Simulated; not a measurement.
# Single-point calculation of BSi2H6 (charge +1)

System: BSi2H6, charge +1.
Method: RKS wB97M-V/def2-TZVPP.

The geometry comes from this level: PBE0-D4/def2-TZVP.

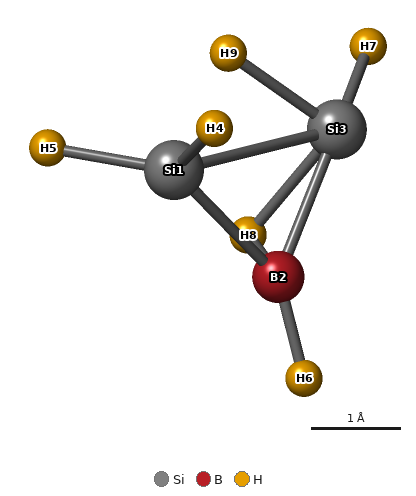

**Figure 1.** The input geometry (ball-and-stick view, seen at a tilt; atoms are numbered from 1 in the order of the input). Bond lengths as drawn: B–H 1.18 to 1.36 Å, B–Si 1.87 to 2.00 Å, H–Si 1.47 to 1.69 Å and Si–Si 2.50 Å.

### The input
```yaml
crystal:
  periodic: [false, false, false]
  atoms:
    - {symbol: Si, position_ang: [-1.032143, 0.622333, -0.636175]}
    - {symbol: B, position_ang: [0.956653, 0.799547, -0.598406]}
    - {symbol: Si, position_ang: [0.738346, -0.533077, 0.700591]}
    - {symbol: H, position_ang: [-1.654785, -0.384667, -1.514599]}
    - {symbol: H, position_ang: [-1.956513, 1.611855, -0.044604]}
    - {symbol: H, position_ang: [1.805601, 1.289920, -1.254124]}
    - {symbol: H, position_ang: [0.991718, -1.044285, 2.069275]}
    - {symbol: H, position_ang: [1.078020, 1.122192, 0.714404]}
    - {symbol: H, position_ang: [-0.891784, -0.351303, 0.796508]}
basis:
  gaussian: {orbitals: def2-TZVPP}
total_charge: 1
hamiltonian: {xc: {name: wB97M-V}}
```

Run as:
```bash
dft run in.yaml --threads 2 --pin off --events-out ev --progress --plain --max-ram 4352MiB
```

### What the program printed
```
Functional definition: wB97M-V
  name "wB97M-V"
  cite "Mardirossian & Head-Gordon, J. Chem. Phys. 144, 214110 (2016) doi:10.1063/1.4952647"
  cite "Becke, J. Chem. Phys. 107, 8554 (1997) doi:10.1063/1.475007"
  cite "Vydrov & Van Voorhis, J. Chem. Phys. 133, 244103 (2010) doi:10.1063/1.3521275"
  # Of w^i u^j: cxij and so on, Table III.
  parameter omega = 0.3/bohr
  parameter cx = 0.15
  parameter cx01 = 1.007
  parameter cx10 = 0.259
  parameter css00 = 0.443
  parameter css04 = -1.437
  parameter css10 = -4.535
  parameter css20 = -3.390
  parameter css43 = 4.278
  parameter cos00 = 1.000
  parameter cos10 = 1.358
  parameter cos20 = 2.924
  parameter cos21 = -8.812
  parameter cos60 = -1.390
  parameter cos61 = 9.142
  parameter b = 6.0
  parameter c = 0.01
  gx(w, u) = 1 - cx + cx01*u + cx10*w
  gss(w, u) = css00 + css04*u^4 + css10*w + css20*w^2 + css43*w^4*u^3
  gos(w, u) = cos00 + cos10*w + (cos20 + cos21*u)*w^2 + (cos60 + cos61*u)*w^6
  exchange = spin_sum(e_x_unif_sr(omega)*gx(b97_w, b97_u_x)) + cx*exact_x_sr(omega) + exact_x_lr(omega)
  correlation = spin_sum(e_c_pw_mod_same_spin*gss(b97_w, b97_u_same))
      + integral(e_c_pw_mod_opposite_spin*gos(b97_w_opposite, b97_u_opposite)) + vv10(b, c)
1105 factors; their error is unknown
276 factors; integrals over basis functions are off by at most 1.2e-5 eV
mean field evaluation 1: about -16514.3035 eV, gradient 3.5e1 eV
mean field evaluation 2: about -16515.7621 eV, gradient 2.7e1 eV
mean field evaluation 4: about -16518.0525 eV, gradient 8.5e-1 eV
mean field evaluation 8: about -16518.0666 eV, gradient 2.8e-1 eV
mean field evaluation 16: about -16518.0668 eV, gradient 3.2e-5 eV
mean field -16518.06677517 eV, -607.0277576396 hartree, gradient 3.2e-5 eV, S^2 0.000000; 0 other end points of the search recorded, 0 dependent functions left out
reference -16518.06683058 eV, -607.0277596761 hartree; 19, 19 occupied and 180, 180 virtual orbitals, 1105 factors
Total energy: -16518.06683058 eV, -607.0277596761 hartree
```

### Summary

```json
{"quantity": "outcome", "value": "converged"}
{"quantity": "total energy", "value": "−16518.0668 eV"}
{"quantity": "SCF solution under orbital rotations", "value": "stable"}
{"quantity": "hardware", "value": "2 threads of Arm Neoverse V2, 23 GiB of memory available, shared host"}
{"quantity": "wall time", "value": "8.5 s (CPU time 17 s)"}
{"quantity": "peak memory", "value": "0.42 GiB"}
```
